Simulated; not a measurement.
# Li15Pd4: relaxation and properties, part 3 of 3

This session takes Li15Pd4 and sets out to find the equilibrium cell and see whether it has a gap, which orbitals make up the states near it and how charge is shared.

DFT LDA, scalar-relativistic, plane waves, PAW.

**4. Electronic structure at the relaxed geometry**

Input file input.yaml:

```yaml
crystal:
  lattice:
    - [-5.1585638368, 5.1585638368, 5.1585638368]
    - [5.1585638368, -5.1585638368, 5.1585638368]
    - [5.1585638368, 5.1585638368, -5.1585638368]
  atoms:
    - { symbol: Li, position: [0.75, 0.375, 0.625] }
    - { symbol: Li, position: [0.25, 0.125, 0.875] }
    - { symbol: Li, position: [0.375, 0.625, 0.75] }
    - { symbol: Li, position: [0.125, 0.875, 0.25] }
    - { symbol: Li, position: [0.875, 0.25, 0.125] }
    - { symbol: Li, position: [0.625, 0.75, 0.375] }
    - { symbol: Li, position: [0.6173878455, 0.3421251988, 0.0369757861] }
    - { symbol: Li, position: [0.8826121545, 0.9195879406, 0.7247373533] }
    - { symbol: Li, position: [0.6948505873, 0.1578748012, 0.7752626467] }
    - { symbol: Li, position: [0.8051494127, 0.5804120594, 0.4630242139] }
    - { symbol: Li, position: [0.3826121545, 0.2247373533, 0.4195879406] }
    - { symbol: Li, position: [0.1173878455, 0.5369757861, 0.8421251988] }
    - { symbol: Li, position: [0.3051494127, 0.9630242139, 0.0804120594] }
    - { symbol: Li, position: [0.1948505873, 0.2752626467, 0.6578748012] }
    - { symbol: Li, position: [0.9195879406, 0.7247373533, 0.8826121545] }
    - { symbol: Li, position: [0.3421251988, 0.0369757861, 0.6173878455] }
    - { symbol: Li, position: [0.5804120594, 0.4630242139, 0.8051494127] }
    - { symbol: Li, position: [0.1578748012, 0.7752626467, 0.6948505873] }
    - { symbol: Li, position: [0.5369757861, 0.8421251988, 0.1173878455] }
    - { symbol: Li, position: [0.2247373533, 0.4195879406, 0.3826121545] }
    - { symbol: Li, position: [0.2752626467, 0.6578748012, 0.1948505873] }
    - { symbol: Li, position: [0.9630242139, 0.0804120594, 0.3051494127] }
    - { symbol: Li, position: [0.4630242139, 0.8051494127, 0.5804120594] }
    - { symbol: Li, position: [0.7752626467, 0.6948505873, 0.1578748012] }
    - { symbol: Li, position: [0.7247373533, 0.8826121545, 0.9195879406] }
    - { symbol: Li, position: [0.0369757861, 0.6173878455, 0.3421251988] }
    - { symbol: Li, position: [0.0804120594, 0.3051494127, 0.9630242139] }
    - { symbol: Li, position: [0.6578748012, 0.1948505873, 0.2752626467] }
    - { symbol: Li, position: [0.4195879406, 0.3826121545, 0.2247373533] }
    - { symbol: Li, position: [0.8421251988, 0.1173878455, 0.5369757861] }
    - { symbol: Pd, position: [0.9117329277, 0.5, 0.0] }
    - { symbol: Pd, position: [0.5882670723, 0.5882670723, 0.5882670723] }
    - { symbol: Pd, position: [0.5, 0.0, 0.9117329277] }
    - { symbol: Pd, position: [0.0, 0.9117329277, 0.5] }
    - { symbol: Pd, position: [0.0882670723, 0.0882670723, 0.0882670723] }
    - { symbol: Pd, position: [0.4117329277, 0.5, 0.0] }
    - { symbol: Pd, position: [0.5, 0.0, 0.4117329277] }
    - { symbol: Pd, position: [0.0, 0.4117329277, 0.5] }
basis:
  ecutwfc: 420
kpoints:
  mp_grid: { grid: [6, 6, 6] }
  band_path:
    path:
      - [[0.0, 0.0, 0.0], [0.5, -0.5, 0.5], [0.0, 0.0, 0.5], [0.0, 0.0, 0.0], [0.25, 0.25, 0.25], [0.5, -0.5, 0.5]]
      - [[0.25, 0.25, 0.25], [0.0, 0.0, 0.5]]
    npoints: 10
hamiltonian:
  xc: lda
scf:
  occupations: { method: gaussian, width: 0.1 }
  n_extra_bands: 95
output:
  forces: true
  stress: true
  eigenvalues: true
  populations: true
  dos: { projected: true, de: 0.02, nscf_kmesh: { grid: [9, 9, 9] } }
  bader: false
  write_density: true
  write_potential: true
  elf: true
  volumetric_format: npy
```

Run with:

```bash
$ dft run input.yaml --threads 8 --pin off --max-ram 22528MiB --backend cpu --events-out ev --progress --plain --runs-dir out
```

Log:

```text
Warning: RAYON_NUM_THREADS=8 ignored (pool sized by the plan → 8); use --threads N
scf.n_extra_bands = 95 over 117 filled bands (N_el = 234.0): the run solves 212 bands
Engine: dft, x86_64-unknown-linux-gnu
Pseudopotentials: kind: paw
Pseudopotential: Li, paw, valence charge 3, recommended cutoff 420 eV (normal), Li.paw
Pseudopotential: Pd, paw, valence charge 18, recommended cutoff 420 eV (normal), Pd.paw
Functional definition: SPW92
  exchange = slater_x
  correlation = pw_c
Crystal: 38 atoms, lattice volume = 549.094 Å³
Basis set: ecut = 420 eV, 10761 PW (Γ)
Bands: 212, of which v1, the nominal top of the filled ones, is band 117 counted from 1 (116 counted from 0)
Symmetry: 24 space group operations
Space group: I-43d (ITA 220), of the structure as read, at distance tolerance 8.2e-5 Å
k-points: 16 of 216 (time reversal used)
Non-local potential: Li, projectors of the file, l = 0: 3, l = 1: 2, l = 2: 1
Non-local potential: Pd, projectors of the file, l = 0: 2, l = 1: 2, l = 2: 2, l = 3: 1
PAW form: soft (Blöchl's): semilocal exchange-correlation on the pseudo side does not see the compensation charge
PAW frozen core: Pd, regenerated for the run's functional, and the local potential with it (the file was generated under x = pbe(κ = 0.804, μ = 0.2195149727645171), c = pbe(β = 0.06672455060314922))
PAW one-centre angular grid: Li, 110 points (default); XC on 64 Gauss nodes
PAW one-centre angular grid: Pd, 590 points (default); XC on 64 Gauss nodes
Initial density: superposition of atomic densities (neutral atoms: chi_scale 0, normalization atom), corrected by the library's trained network
Initial wavefunctions: pseudopotential atomic-orbital guess
Functional: x = slater, c = lda
SCF iter   1: F=—  HF=-60815.630078 eV  |F-HF|=—  |Δ(HF+E_count)|=         —  Δρ=5.99e-3  dr2=7.27e-2  ethr=1.77e-3  ⟨swp⟩=5.4  Hψ=14030  notcnv=0  defer=977
preconditioner: auto → Kerker (q_TF=auto, 2.367 Å⁻¹)  [metal: Δε(μ)=0.007 eV  Ē_g=10.051 eV  σ=0.100 eV  W_gap=0.04  n_scr=134 (ndim 8)  ℏωp=16.6 eV  f_vac=0.000  D(μ)=10.16/eV (n_scr^D=54)]
SCF iter   2: F=—  HF=-60815.500245 eV  |F-HF|=—  |Δ(HF+E_count)|=   1.30e-1  Δρ=2.80e-3  dr2=1.61e-2  ethr=3.11e-5  ⟨swp⟩=2.4  Hψ=4953  notcnv=0  defer=1038
SCF iter   3: F=—  HF=-60815.476138 eV  |F-HF|=—  |Δ(HF+E_count)|=   2.41e-2  Δρ=4.51e-4  dr2=1.34e-3  ethr=6.87e-6  ⟨swp⟩=2.0  Hψ=3387  notcnv=0  defer=1038
SCF iter   4: F=—  HF=-60815.476043 eV  |F-HF|=—  |Δ(HF+E_count)|=   9.52e-5  Δρ=1.44e-4  dr2=2.39e-4  ethr=5.72e-7  ⟨swp⟩=2.0  Hψ=2905  notcnv=0  defer=1038
SCF iter   5: F=—  HF=-60815.475996 eV  |F-HF|=—  |Δ(HF+E_count)|=   4.66e-5  Δρ=3.72e-5  dr2=8.42e-6  ethr=1.02e-7  ⟨swp⟩=2.0  Hψ=2903  notcnv=0  defer=1038
SCF iter   6: F=—  HF=-60815.475330 eV  |F-HF|=—  |Δ(HF+E_count)|=   6.66e-4  Δρ=7.73e-6  dr2=4.15e-7  ethr=3.60e-9  ⟨swp⟩=2.0  Hψ=2907  notcnv=0  defer=1038
SCF iter   7: F=-60815.475330 eV  HF=-60815.475330 eV  |F-HF|=7.20e-10  |Δ(HF+E_count)|=   4.38e-8  Δρ=1.70e-6  dr2=1.94e-8  ethr=4.27e-11  ⟨swp⟩=16.4  Hψ=25589  notcnv=0
SCF 1 converged in 7 iterations: F = -60815.475330 eV  dr2 = 1.94e-8
NSCF: frozen V_eff on 62 k-points
NSCF: frozen V_eff on 35 k-points
SCF converged after 7 iterations
Free energy (F): -60815.475330 eV
Harris-Foulkes:  -60815.475330 eV  (|F-HF|=7.20e-10)
Internal energy: -60815.424981 eV  (E = F + TS)
E sigma→0 (E₀):  -60815.450155 eV
Entropy (-TS):   -0.050349 eV (-1.325 meV/atom)
Fermi energy:    5.782583 eV
--- Per-component energies (eV) ---
  E_band       = -5340.526166
  E_kinetic    = 4810.282182
  E_local      = -28678.005189  (includes V_loc(G=0)·N_el)
  E_nonlocal   = 791.012319
  E_hartree    = 11429.571465
  E_xc         = -1660.755695
  E_vxc        = -2106.781082  (∫ρ·V_xc dr)
  E_paw        = -29546.616003  (= ΣΔE_a)
  E_vpaw       = -3016.175730  (= ΣTr[D̂ρ^β])
  E_aug_tail   = 0.002045  (compensation charges beyond the density's cutoff)
  E_ewald      = -17966.361974
  E_core_change = 5.445870  (= ΣΔE_core)
  E_smearing   = -0.050349  (= −TS)
  E_closure    = 0.000000  (closes the sum)
  Σ components = -60815.475330   (vs F -60815.475330, Δ=0.00e0)
--- Forces (eV/Å), atoms counted from 1 ---
  atom   1  Li     0.00000000    -0.00000000     0.00000000
  atom   2  Li     0.00000000     0.00000000     0.00000000
  atom   3  Li     0.00000000    -0.00000000    -0.00000000
  atom   4  Li    -0.00000000    -0.00000000     0.00000000
  atom   5  Li     0.00000000    -0.00000000    -0.00000000
  atom   6  Li     0.00000000     0.00000000    -0.00000000
  atom   7  Li     0.00182326     0.00169825    -0.00345519
  atom   8  Li     0.00182326    -0.00169825     0.00345519
  atom   9  Li    -0.00182326     0.00169825     0.00345519
  atom  10  Li    -0.00182326    -0.00169825    -0.00345519
  atom  11  Li     0.00182326     0.00345519    -0.00169825
  atom  12  Li     0.00182326    -0.00345519     0.00169825
  atom  13  Li    -0.00182326    -0.00345519    -0.00169825
  atom  14  Li    -0.00182326     0.00345519     0.00169825
  atom  15  Li    -0.00169825     0.00345519     0.00182326
  atom  16  Li     0.00169825    -0.00345519     0.00182326
  atom  17  Li    -0.00169825    -0.00345519    -0.00182326
  atom  18  Li     0.00169825     0.00345519    -0.00182326
  atom  19  Li    -0.00345519     0.00169825     0.00182326
  atom  20  Li     0.00345519    -0.00169825     0.00182326
  atom  21  Li     0.00345519     0.00169825    -0.00182326
  atom  22  Li    -0.00345519    -0.00169825    -0.00182326
  atom  23  Li    -0.00345519    -0.00182326    -0.00169825
  atom  24  Li     0.00345519    -0.00182326     0.00169825
  atom  25  Li     0.00345519     0.00182326    -0.00169825
  atom  26  Li    -0.00345519     0.00182326     0.00169825
  atom  27  Li    -0.00169825    -0.00182326    -0.00345519
  atom  28  Li     0.00169825    -0.00182326     0.00345519
  atom  29  Li    -0.00169825     0.00182326     0.00345519
  atom  30  Li     0.00169825     0.00182326    -0.00345519
  atom  31  Pd     0.00031271    -0.00031271    -0.00031271
  atom  32  Pd     0.00031271     0.00031271     0.00031271
  atom  33  Pd    -0.00031271    -0.00031271     0.00031271
  atom  34  Pd    -0.00031271     0.00031271    -0.00031271
  atom  35  Pd     0.00031271     0.00031271     0.00031271
  atom  36  Pd     0.00031271    -0.00031271    -0.00031271
  atom  37  Pd    -0.00031271    -0.00031271     0.00031271
  atom  38  Pd    -0.00031271     0.00031271    -0.00031271
  max |Σ_I F_I| component: 8.94e-17 eV/Å
--- Stress (GPa, compression-positive) ---
       -0.004898      -0.000000      -0.000000
        0.000000      -0.004898       0.000000
       -0.000000       0.000000      -0.004898
  P = ⅓ Tr σ = -0.0049 GPa (-0.049 kbar)
--- Band table (eV; the first three rows and the last of 16) ---
  k-point 0: bands = ["-78.1318", "-78.1318", "-78.1318", "-78.1318", "-78.1318", "-78.1318", "-78.1318", "-78.1318", "-43.9341", "-43.9341", "-43.9340", "-43.9340", "-43.9340", "-43.9334", "-43.9333", "-43.9333", "-43.9333", "-43.9332", "-43.9332", "-43.9332", "-43.9332", "-43.9332", "-43.9328", "-43.9328", "-43.9328", "-43.9327", "-43.9327", "-43.9327", "-43.9323", "-43.9322", "-43.9322", "-43.9322", "-39.1342", "-39.1108", "-39.1108", "-39.1108", "-39.1080", "-39.1080", "-39.0910", "-39.0910", "-39.0910", "-39.0907", "-39.0875", "-39.0875", "-39.0875", "-39.0767", "-39.0701", "-39.0701", "-39.0660", "-39.0660", "-39.0660", "-39.0630", "-39.0630", "-39.0630", "-39.0605", "-39.0605", "-39.0555", "-39.0555", "-39.0555", "-39.0551", "-39.0551", "-39.0551", "1.1410", "2.3377", "2.3377", "2.3377", "2.4289", "2.4289", "2.4289", "2.7381", "2.7381", "2.7694", "2.8628", "2.8628", "2.9014", "2.9014", "2.9014", "2.9884", "3.0141", "3.0141", "3.0141", "3.1084", "3.1084", "3.1396", "3.1396", "3.1396", "3.1778", "3.1778", "3.1778", "3.1787", "3.1787", "3.1787", "3.2736", "3.2736", "3.3317", "3.3317", "3.3317", "3.3972", "3.3972", "3.3972", "3.4109", "3.4109", "3.4109", "3.5197", "3.6742", "3.6742", "3.6742", "3.7301", "3.7301", "3.7301", "4.1472", "4.1472", "4.2938", "4.2938", "4.2938", "4.9358", "6.0318", "6.0318", "6.0318", "6.7485", "6.7485", "7.1323", "7.1323", "7.1323", "7.1393", "7.2212", "7.2212", "7.2212", "7.3034", "7.3034", "7.5078", "7.5078", "7.5078", "8.8211", "8.8211", "8.8211", "9.6142", "9.6142", "9.6142", "10.2665", "10.2665", "10.3261", "10.3261", "10.3261", "10.7250", "10.9944", "11.5299", "11.5299", "11.5299", "11.5752", "11.5752", "11.5752", "11.7714", "11.7714", "12.3246", "12.3246", "12.3246", "12.8592", "13.5854", "13.5854", "13.5854", "13.7167", "13.7167", "13.7167", "14.0290", "14.0290", "14.1893", "14.1893", "14.1893", "14.3491", "14.3491", "14.3491", "15.0724", "15.0724", "15.0724", "15.1761", "15.9368", "15.9368", "15.9368", "15.9464", "15.9464", "16.1281", "16.2669", "16.9073", "16.9073", "16.9073", "17.0474", "17.0474", "17.0474", "17.4072", "17.4072", "17.4072", "17.6302", "17.6302", "17.6302", "17.6395", "17.6395", "17.6395", "18.0254", "18.0254", "18.0254", "18.1701", "18.1701", "18.1701", "18.2678", "18.4198", "18.6239", "18.6239", "18.6239", "18.6496", "18.6496", "18.7422"]
[... 3 lines left out ...]
--- Löwdin populations: 38 sites ---
  site symbol       q [e]
     0     Li      2.8292
     1     Li      2.8292
     2     Li      2.8292
     3     Li      2.8292
     4     Li      2.8292
     5     Li      2.8292
     6     Li      2.8928
     7     Li      2.8928
     8     Li      2.8928
     9     Li      2.8928
    10     Li      2.8928
    11     Li      2.8928
    12     Li      2.8928
    13     Li      2.8928
    14     Li      2.8928
    15     Li      2.8928
    16     Li      2.8928
    17     Li      2.8928
    18     Li      2.8928
    19     Li      2.8928
    20     Li      2.8928
    21     Li      2.8928
    22     Li      2.8928
    23     Li      2.8928
    24     Li      2.8928
    25     Li      2.8928
    26     Li      2.8928
    27     Li      2.8928
    28     Li      2.8928
    29     Li      2.8928
    30     Pd     17.7391
    31     Pd     17.7391
    32     Pd     17.7391
    33     Pd     17.7391
    34     Pd     17.7391
    35     Pd     17.7391
    36     Pd     17.7391
    37     Pd     17.7391
  spilling = 0.024291 (of n_electrons = 234.000000)
```

Wall time 3 min (8 threads of Intel Xeon at 2.70GHz, shared host); peak memory 7.7 GiB.

Site by site:

```tsv
atom	Löwdin electrons
Li1	2.83
Li2	2.83
Li3	2.83
Li4	2.83
Li5	2.83
Li6	2.83
Li7	2.89
Li8	2.89
Li9	2.89
Li10	2.89
Li11	2.89
Li12	2.89
Li13	2.89
Li14	2.89
Li15	2.89
Li16	2.89
Li17	2.89
Li18	2.89
Li19	2.89
Li20	2.89
Li21	2.89
Li22	2.89
Li23	2.89
Li24	2.89
Li25	2.89
Li26	2.89
Li27	2.89
Li28	2.89
Li29	2.89
Li30	2.89
Pd31	17.74
Pd32	17.74
Pd33	17.74
Pd34	17.74
Pd35	17.74
Pd36	17.74
Pd37	17.74
Pd38	17.74
```

The Löwdin counts miss 5.68 of the 234 electrons, which the atomic orbitals do not span, so they are no charges.

bands.tsv at the labelled points (eV, zero at the Fermi level; the bands nearest the Fermi level):

```
point  band 114  band 115  band 116  band 117  band 118  band 119  band 120  band 121
    Γ     -1.49     -1.49     -0.85      0.25      0.25      0.25      0.97      0.97
    H     -0.70     -0.70     -0.70      0.56      0.56      0.56      0.56      0.56
    N     -0.74     -0.46     -0.46      0.00      0.00      0.18      0.18      0.79
    Γ     -1.49     -1.49     -0.85      0.25      0.25      0.25      0.97      0.97
    P     -0.74     -0.74     -0.74     -0.29     -0.29      0.47      0.47      0.47
    H     -0.70     -0.70     -0.70      0.56      0.56      0.56      0.56      0.56
    P     -0.74     -0.74     -0.74     -0.29     -0.29      0.47      0.47      0.47
    N     -0.74     -0.46     -0.46      0.00      0.00      0.18      0.18      0.79
```

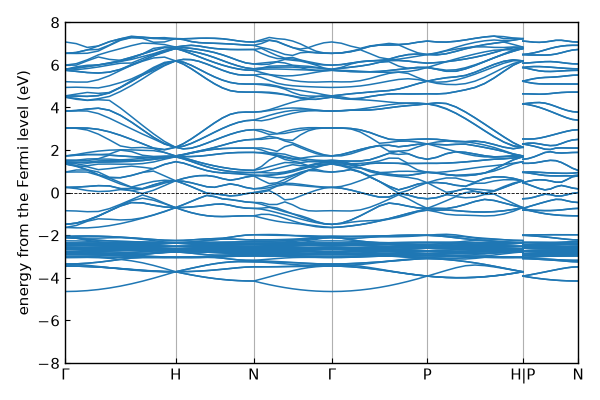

Bands along the path. Deeper bands lie below the window drawn.

States per cell in windows of 1 eV, from dos.tsv and pdos.tsv (zero at the Fermi level):

```
from  to  total  Li 2s  Pd 4d
  -4  -3  16.01   7.78   6.89
  -3  -2  76.52   5.54  68.82
  -2  -1   5.64   3.58   1.19
  -1   0   9.62   6.69   0.86
   0   1  13.96   6.81   0.68
   1   2  14.21   4.50   0.43
   2   3  10.35   1.72   0.18
   3   4   5.72   0.66   0.08
   4   5   6.78   1.06   0.08
   5   6  12.19   2.75   0.14
```

A further 126 or so states lie below the table's range.

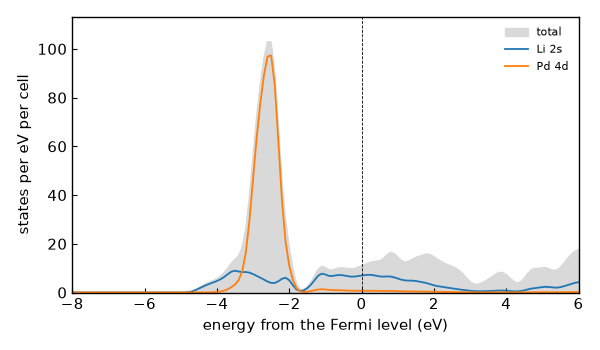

Total and projected density of states, smoothed over about 0.40 eV.

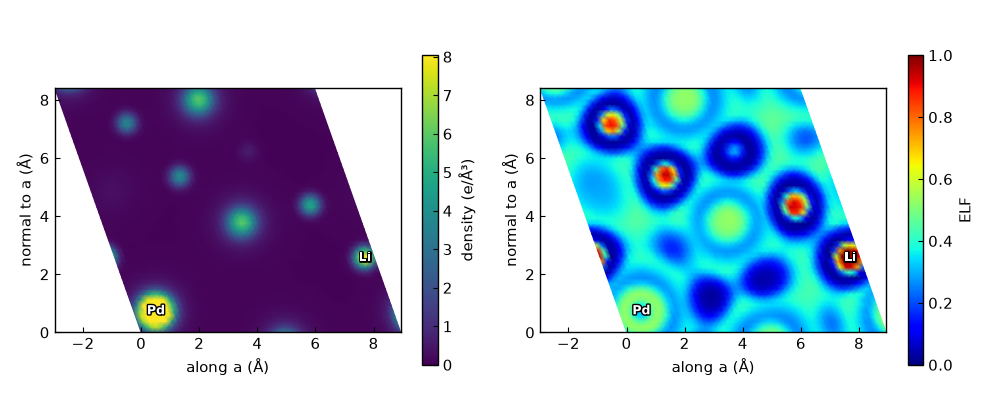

Density (left) and ELF (right) in a lattice plane of the grid's cell (edges 8.93 and 8.93 Å, at 0.080 of the third edge), which holds Li and Pd. Only atoms in the plane are labelled; the density scale stops at 8.04 e/Å³. Both are smooth fields of the valence electrons: close to the nuclei they are not physical.

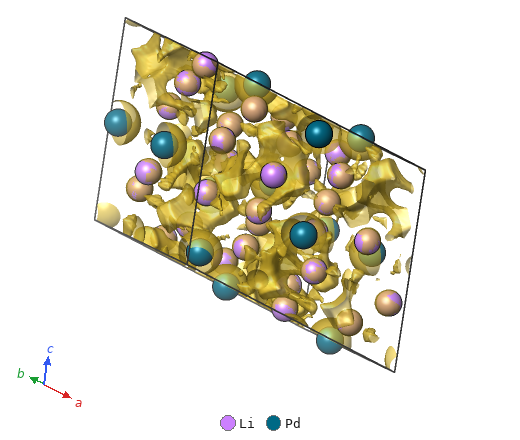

Surface of ELF = 0.41, drawn in one cell.

Maxima of ELF outside the ion cores: 0.47 between the atoms, 1.7 Å from Li.

**5. What came out**

The summary covers parts 1 to 3. Changes of volume or cell count from the first structure of part 1.

| quantity | value |
| --- | --- |
| relaxed cell (conventional) | a = 10.317 Å, b = 10.317 Å, c = 10.317 Å, α = 90.00°, β = 90.00°, γ = 90.00° |
| space group (0.01 Å) | I-43d (No. 220) |
| volume | 14.45 Å³/atom |
| formation energy (elements from runs with the same settings, not shown) | -0.25 eV/atom |
| gap | none (metal) |
| states at the Fermi level | 9.71 per eV per cell |

In words: The relaxed volume is 6.7 % smaller than at the start. Against the measured lattice constant a of Li15Pd4, 10.676 Å (powder; quoted in “The high-pressure lithium–palladium and lithium–palladium–hydrogen systems”, 2022, pmc:9296626), the calculated 10.317 Å is off by -3.4 %. That is the cell relaxed with LDA, without thermal expansion or zero-point motion. It comes out metallic.
